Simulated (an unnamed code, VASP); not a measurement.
# Sr2TaGaO6: VASP beside the unnamed code

One calculation is typed for both programs; each brings its own data sets and cutoff. How far apart do they land?

Main program and level: unnamed code; plane waves, with VASP 6.6.1 beside it; band structure at PBE, band structure at r2SCAN and band structure at r2SCAN, spin-orbit coupling.

## Step 1: Set-up

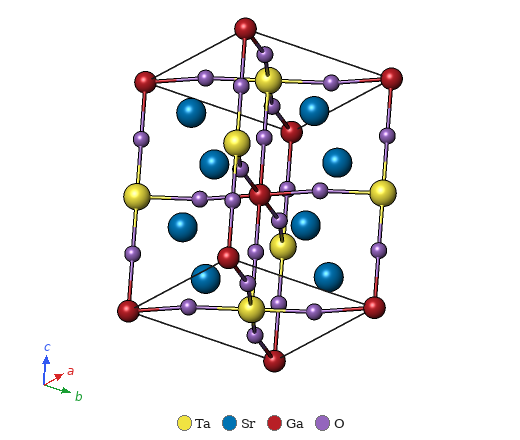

The cell as given, from a free direction (tantalum yellow, strontium blue, gallium red, oxygen purple). This picture shows the conventional cell, with its axes. Some periodic images of atoms are drawn too.

Coordinates:

```cif
data_structure
_symmetry_space_group_name_H-M 'I4/m'
_symmetry_Int_Tables_number 87
_cell_length_a 5.5754
_cell_length_b 5.5754
_cell_length_c 7.8949
_cell_angle_alpha 90.000
_cell_angle_beta 90.000
_cell_angle_gamma 90.000
_cell_volume 245.41
loop_
_atom_site_label
_atom_site_type_symbol
_atom_site_symmetry_multiplicity
_atom_site_Wyckoff_symbol
_atom_site_fract_x
_atom_site_fract_y
_atom_site_fract_z
_atom_site_occupancy
Ta1 Ta 2 b 0.50000 0.50000 0.00000 1
Sr1 Sr 4 d 0.50000 0.00000 0.25000 1
Ga1 Ga 2 a 0.00000 0.00000 0.00000 1
O1 O 8 h 0.21860 0.71744 0.00000 1
O2 O 4 e 0.50000 0.50000 0.25032 1
```

## Step 2: unnamed code: band structure, PBE

The unnamed code runs on its default PAW (the set named soft_2) files.

Levels along a path test the potential and the projectors away from the mesh points.

File input.yaml:

```yaml
crystal:
  lattice:
    - [-2.787695, 2.787695, 3.94745]
    - [2.787695, -2.787695, 3.94745]
    - [2.787695, 2.787695, -3.94745]
  atoms:
    - { symbol: Ta, position: [0.5, 0.5, 0.0] }
    - { symbol: Sr, position: [0.25, 0.75, 0.5] }
    - { symbol: Sr, position: [0.75, 0.25, 0.5] }
    - { symbol: Ga, position: [0.0, 0.0, 0.0] }
    - { symbol: O, position: [0.7174355653, 0.2185967443, 0.9360323096] }
    - { symbol: O, position: [0.7814032557, 0.7174355653, 0.4988388209] }
    - { symbol: O, position: [0.2825644347, 0.7814032557, 0.0639676904] }
    - { symbol: O, position: [0.2185967443, 0.2825644347, 0.5011611791] }
    - { symbol: O, position: [0.7503241146, 0.7503241146, 0.0] }
    - { symbol: O, position: [0.2496758854, 0.2496758854, 0.0] }
hamiltonian:
  xc: pbe
  pseudopotentials: { kind: paw }
kpoints:
  mp_grid: { grid: [6, 6, 6] }
  band_path:
    path:
      - [0.0, 0.0, 0.0]
      - [0.0, 0.0, 0.14286]
      - [0.0, 0.0, 0.21429]
      - [0.0, 0.0, 0.42857]
      - [-0.03562, 0.03562, 0.5]
      - [-0.14249, 0.14249, 0.5]
      - [-0.24936, 0.24936, 0.5]
      - [-0.28517, 0.28517, 0.46419]
      - [-0.33887, 0.33887, 0.41049]
      - [-0.37468, 0.37468, 0.37468]
      - [-0.2141, 0.2141, 0.2141]
      - [-0.05353, 0.05353, 0.05353]
      - [0.07143, 0.07143, -0.07143]
      - [0.28571, 0.28571, -0.28571]
      - [0.5, 0.5, -0.5]
      - [0.46419, 0.53581, -0.46419]
      - [0.41049, 0.58951, -0.41049]
      - [0.37468, 0.62532, -0.37468]
      - [0.2141, 0.57161, -0.2141]
      - [0.05353, 0.5179, -0.05353]
      - [0.03571, 0.46429, 0.03571]
      - [0.14286, 0.35714, 0.14286]
      - [0.25, 0.25, 0.25]
      - [0.32143, 0.32143, 0.10733]
      - [0.42857, 0.42857, -0.10669]
      - [0.5, 0.5, -0.24936]
      - [0.5, 0.5, -0.35678]
      - [0.5, 0.5, -0.46419]
      - [0.03571, 0.03571, 0.46429]
      - [0.14286, 0.14286, 0.35714]
      - [0.25, 0.25, 0.25]
    npoints: 1
scf:
  occupations: { method: gaussian, width: 0.03 }
  n_extra_bands: 11
output:
  forces: true
  stress: true
  eigenvalues: true
```

Command:

```
> dft run input.yaml --threads 4 --pin off --max-ram 9216MiB --backend cpu --events-out ev --progress --plain --runs-dir out
```

Numbers of over 12 decimals in the logs are rounded to 6 here.

The program printed:

```text
scf.n_extra_bands = 11 over 41 filled bands (N_el = 82.0): the run solves 52 bands
Engine: dft, aarch64-unknown-linux-gnu
Pseudopotentials: kind: paw
Pseudopotential: Ta, paw, valence charge 13, recommended cutoff 420 eV (normal), Ta.paw
Pseudopotential: Sr, paw, valence charge 10, recommended cutoff 420 eV (normal), Sr.paw
Pseudopotential: Ga, paw, valence charge 13, recommended cutoff 420 eV (normal), Ga.paw
Pseudopotential: O, paw, valence charge 6, recommended cutoff 420 eV (normal), O.paw
Functional definition: PBE
  parameter kappa = 0.804
  parameter beta = 0.066725
  exchange = pbe_x(kappa = kappa, mu = beta*pi^2/3)
  correlation = pbe_c(beta = beta)
Crystal: 10 atoms, lattice volume = 122.706 Å³
Basis set: ecut = 420 eV, 2421 PW (Γ), exchange–correlation on 80×80×80 points (8 copies of the dense FFT grid, shifted against one another)
Bands: 52, of which v1, the nominal top of the filled ones, is band 41 counted from 1 (40 counted from 0)
Symmetry: 8 space group operations
Space group: I4/m (ITA 87), of the structure as read, at distance tolerance 5.0e-5 Å
k-points: 36 of 216
Non-local potential: Ta, projectors of the file, l = 0: 3, l = 1: 2, l = 2: 2, l = 3: 1
Non-local potential: Sr, projectors of the file, l = 0: 3, l = 1: 2, l = 2: 2
Non-local potential: Ga, projectors of the file, l = 0: 2, l = 1: 2, l = 2: 3, l = 3: 1
Non-local potential: O, projectors of the file, l = 0: 2, l = 1: 2, l = 2: 1
PAW form: soft (Blöchl's): semilocal exchange-correlation on the pseudo side does not see the compensation charge
PAW one-centre angular grid: Ta, 590 points (default); XC on 64 Gauss nodes
PAW one-centre angular grid: Sr, 110 points (default); XC on 64 Gauss nodes
PAW one-centre angular grid: Ga, 590 points (default); XC on 64 Gauss nodes
PAW one-centre angular grid: O, 110 points (default); XC on 64 Gauss nodes
Initial density: superposition of atomic densities (neutral atoms: chi_scale 0, normalization atom), corrected by the library's trained network
Initial wavefunctions: pseudopotential atomic-orbital guess
Functional: x = pbe(κ = 0.804, μ = 0.219515), c = pbe(β = 0.066725)
SCF iter   1: F=—  HF=-24220.949586 eV  |F-HF|=—  |Δ(HF+E_count)|=         —  Δρ=8.59e-4  dr2=4.42e-4  ethr=1.77e-3  ⟨swp⟩=9.7  Hψ=9783  notcnv=0  defer=7
preconditioner: auto → Resta (q_TF=auto, 2.551 Å⁻¹)  ε∞=4.4  [insulator: Δε(μ)=4.188 eV  Ē_g=15.222 eV  σ=0.030 eV  W_gap=1.00  n_scr=26 (ndim 8)  ℏωp=28.0 eV  f_vac=0.000  D(μ)=0.00/eV (n_scr^D=0)  ε∞_Penn≈4.4]
SCF iter   2: F=—  HF=-24220.952991 eV  |F-HF|=—  |Δ(HF+E_count)|=   3.40e-3  Δρ=6.92e-4  dr2=5.79e-4  ethr=5.40e-7  ⟨swp⟩=3.7  Hψ=4436  notcnv=0  defer=103
SCF iter   3: F=—  HF=-24220.953049 eV  |F-HF|=—  |Δ(HF+E_count)|=   5.84e-5  Δρ=3.71e-4  dr2=1.72e-4  ethr=5.40e-7  ⟨swp⟩=2.0  Hψ=2319  notcnv=0  defer=103
SCF iter   4: F=—  HF=-24220.953154 eV  |F-HF|=—  |Δ(HF+E_count)|=   1.05e-4  Δρ=1.97e-4  dr2=5.83e-5  ethr=2.10e-7  ⟨swp⟩=2.6  Hψ=3053  notcnv=0  defer=103
SCF iter   5: F=—  HF=-24220.953167 eV  |F-HF|=—  |Δ(HF+E_count)|=   1.29e-5  Δρ=3.43e-5  dr2=1.71e-6  ethr=7.11e-8  ⟨swp⟩=2.0  Hψ=2647  notcnv=0  defer=103
SCF iter   6: F=—  HF=-24220.953167 eV  |F-HF|=—  |Δ(HF+E_count)|=   2.60e-8  Δρ=1.90e-5  dr2=3.78e-7  ethr=2.08e-9  ⟨swp⟩=2.2  Hψ=2755  notcnv=0  defer=103
SCF iter   7: F=—  HF=-24220.953167 eV  |F-HF|=—  |Δ(HF+E_count)|=   3.06e-8  Δρ=1.02e-5  dr2=1.83e-7  ethr=1.22e-10  ⟨swp⟩=11.7  Hψ=8870  notcnv=0
SCF iter   8: F=-24220.953167 eV  HF=-24220.953167 eV  |F-HF|=1.86e-8  |Δ(HF+E_count)|=   4.22e-8  Δρ=3.55e-6  dr2=2.26e-8  ethr=1.22e-10  ⟨swp⟩=5.0  Hψ=5926  notcnv=0
SCF 1 converged in 8 iterations: F = -24220.953167 eV  dr2 = 2.26e-8
  greatest PAW one-centre occupation: 0.999 electrons in one spin orbital (limit 2), on the Ta atom at site 0 (counted from 0), in its partial waves of l = 0
NSCF: frozen V_eff on 31 k-points
SCF converged after 8 iterations
Free energy (F): -24220.953167 eV
Harris-Foulkes:  -24220.953167 eV  (|F-HF|=1.86e-8)
Internal energy: -24220.953167 eV  (E = F + TS)
E sigma→0 (E₀):  -24220.953167 eV
Fermi energy:    12.032903 eV
--- Per-component energies (eV) ---
  E_band       = -233.732445
  E_kinetic    = 2031.927887
  E_local      = -5603.128841  (includes V_loc(G=0)·N_el)
  E_nonlocal   = 1141.199513
  E_hartree    = 2096.479993
  E_xc         = -1080.344820
  E_vxc        = -1156.306117  (∫ρ·V_xc dr)
  E_paw        = -16735.703870  (= ΣΔE_a)
  E_vpaw       = -840.405495  (= ΣTr[D̂ρ^β])
  E_aug_tail   = 0.014593  (compensation charges beyond the density's cutoff)
  E_ewald      = -6071.397623
  E_smearing   = -0.000000  (= −TS)
  E_closure    = 0.000000  (closes the sum)
  Σ components = -24220.953167   (vs F -24220.953167, Δ=0.00e0)
--- Forces (eV/Å), atoms counted from 1 ---
  atom   1  Ta     0.00000000    -0.00000000    -0.00000000
  atom   2  Sr     0.00000000     0.00000000     0.00000000
  atom   3  Sr     0.00000000     0.00000000     0.00000000
  atom   4  Ga     0.00000000     0.00000000     0.00000000
  atom   5  O     -0.04909325     0.01749419     0.00000000
  atom   6  O      0.01749419     0.04909325     0.00000000
  atom   7  O      0.04909325    -0.01749419    -0.00000000
  atom   8  O     -0.01749419    -0.04909325     0.00000000
  atom   9  O      0.00000000    -0.00000000     0.03352947
  atom  10  O      0.00000000     0.00000000    -0.03352947
  max |Σ_I F_I| component: 6.94e-18 eV/Å
--- Stress (GPa, compression-positive) ---
        4.396840       0.000000       0.000000
       -0.000000       4.396840       0.000000
        0.000000      -0.000000       5.903722
  P = ⅓ Tr σ = 4.8991 GPa (48.991 kbar)
--- Band table (eV; the first three rows and the last of 36) ---
  k-point 0: bands = [... 37 lower, 9.4689, 9.6780, 9.9305, 9.9305, 14.1309, 14.1309, 14.2210, 15.1556, ... 7 higher]
  k-point 1: bands = [... 37 lower, 9.3174, 9.6018, 9.6695, 9.9348, 14.1638, 14.4044, 14.4386, 15.7033, ... 7 higher]
  k-point 2: bands = [... 37 lower, 9.0404, 9.2188, 9.2831, 9.9230, 14.2450, 14.6826, 14.9373, 15.8732, ... 7 higher]
  k-point 35: bands = [... 37 lower, 8.5209, 9.1816, 9.1816, 9.8168, 14.3299, 15.1789, 15.2304, 15.2304, ... 7 higher]
```

Wall time 6.3 s (4 threads of Arm Neoverse V1, shared host); peak memory 0.58 GiB.

In the SCF lines HF is the Harris–Foulkes energy and dr2 the Hartree energy of the density residual, in eV; the loop may stop once dr2 is under the threshold and the program's other checks hold. Hψ counts applications of the Hamiltonian.

(Continued in part 2 of 4.)

[Lines on the potential files, build, host, timing and source positions are cut from VASP's logs without a mark.]

[Logs are printed without paths, hosts, clocks, repeated set-up lines and the standing remarks that a program may print on its own settings, such as how far it seeks lower states.]

[Hosts, paths, dates, database ids (printed as entryN), source tags and the programs' standing remarks are cut or masked in the printed files.]
